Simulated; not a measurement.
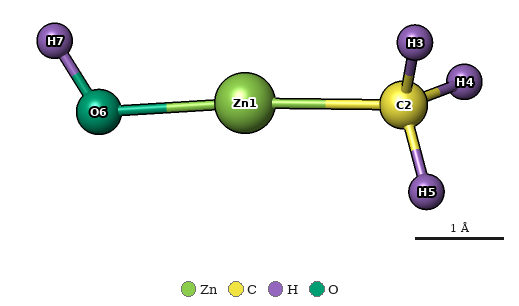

*The structure (ball-and-stick view, seen at a tilt; atoms are numbered from 1 in the order of the input). Sticks mark near contacts.*

Bond lengths as drawn: C–H 1.09 Å, C–Zn 1.92 Å, H–O 0.96 Å and O–Zn 1.78 Å.

## Single-point calculation, with input and output: CH$_{4}$OZn

System: CH$_{4}$OZn (ZnMe(OH)).
Method: RKS PBE0-D4/def2-TZVP.

The geometry comes from this level: PBE0-D4/def2-TZVP.

The input:
```yaml
crystal:
  periodic: [false, false, false]
  atoms:
    - {symbol: Zn, position_ang: [-0.065647, 0.026629, -0.685174]}
    - {symbol: C, position_ang: [-0.061784, 0.091179, 1.233489]}
    - {symbol: H, position_ang: [0.958688, 0.044904, 1.618845]}
    - {symbol: H, position_ang: [-0.624576, -0.746666, 1.649558]}
    - {symbol: H, position_ang: [-0.517587, 1.019428, 1.584374]}
    - {symbol: O, position_ang: [-0.166408, 0.044399, -2.461796]}
    - {symbol: H, position_ang: [0.477335, -0.479862, -2.939287]}
basis:
  gaussian: {orbitals: def2-TZVP, initial_orbitals: start.molden}
hamiltonian: {xc: pbe0, dispersion: d4}
scf: {omitted_lower_state_checks: [starts]}
output: {orbitals: {seedname: orbitals}}
```

Hardware: 4 threads of Arm Neoverse V2, 23 GiB of memory available, shared host.

Launched with:
```bash
dft run in.yaml --threads 4 --pin off --events-out ev --progress --plain --max-ram 3916MiB
```

What the program printed:
```
Functional definition: PBE0
  name "PBE0"
  cite "Adamo & Barone, J. Chem. Phys. 110, 6158 (1999) doi:10.1063/1.478522"
  cite "Perdew, Burke & Ernzerhof, Phys. Rev. Lett. 77, 3865 (1996) doi:10.1103/PhysRevLett.77.3865"
  parent pbe
  parameter a = 0.25
  parameter kappa = 0.804
  parameter beta = 0.06672455060314922
  exchange = (1 - a)*pbe_x(kappa = kappa, mu = beta*pi^2/3) + a*exact_x
  correlation = pbe_c(beta = beta)
these checks for a lower state are left out or cut short: starts
1048 factors; their error is unknown
mean field evaluation 1: about -51557.7466 eV, gradient 1.3e2 eV
mean field evaluation 2: about -51560.4177 eV, gradient 4.3e0 eV
mean field evaluation 4: about -51560.5899 eV, gradient 3.2e-1 eV
mean field evaluation 8: about -51560.5901 eV, gradient 1.1e-5 eV
mean field -51560.59006392 eV, -1894.8167358260 hartree, gradient 1.1e-5 eV, S^2 0.000000; 0 other end points of the search recorded, 0 dependent functions left out
reference -51560.59009579 eV, -1894.8167369972 hartree; 24, 24 occupied and 110, 110 virtual orbitals, 1048 factors
Total energy: -51560.65761042 eV, -1894.8192181141 hartree
Checks for a lower state left out: starts
```

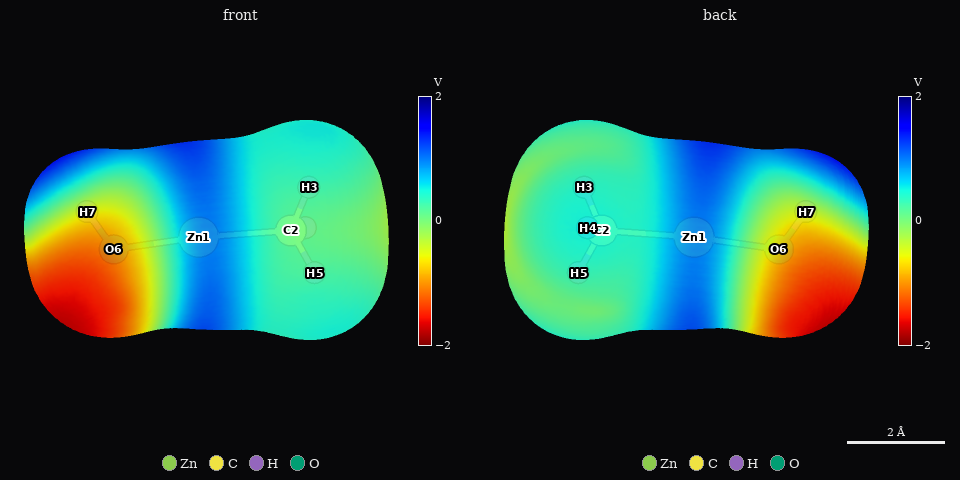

*The molecular electrostatic potential painted on the density surface at 0.001 e/bohr³, seen face on and from behind; the colour scale runs from red (negative) to blue (positive).*

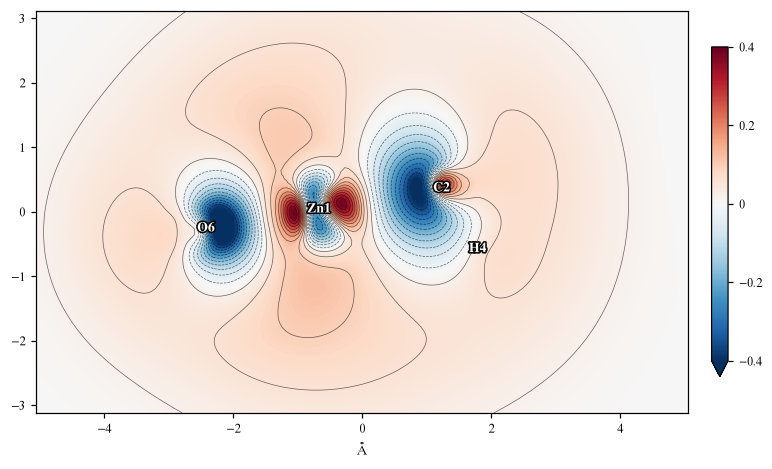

*One frontier orbital on the plane of atoms Zn1, C2 and H4 (values in Å⁻³ᐟ²; the overall sign is arbitrary).*

The LUMO, at −0.29 eV. It lies mainly on Zn1 (55 %), C2 (10 %), O6 (10 %) and H7 (10 %).

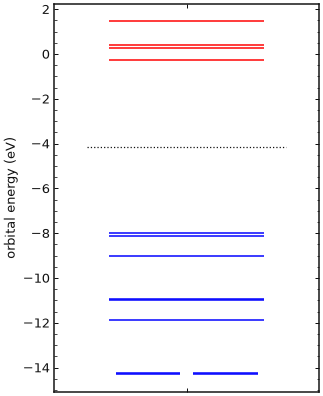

*Orbital energies near the frontier; the dotted line parts filled from empty levels, and levels within 0.02 eV of each other stand side by side.*

Highest filled −7.97 eV, lowest empty −0.29 eV, 7.68 eV apart.

Key numbers:

```tsv
quantity	value
outcome	converged
total energy	−51560.6576 eV
mean-field energy	−51560.5901 eV
dispersion energy	−0.0675 eV
SCF solution under orbital rotations	stable
HOMO	−7.97 eV
LUMO	−0.29 eV
wall time	1.2 s (CPU time 4.2 s)
peak memory	0.28 GiB
```
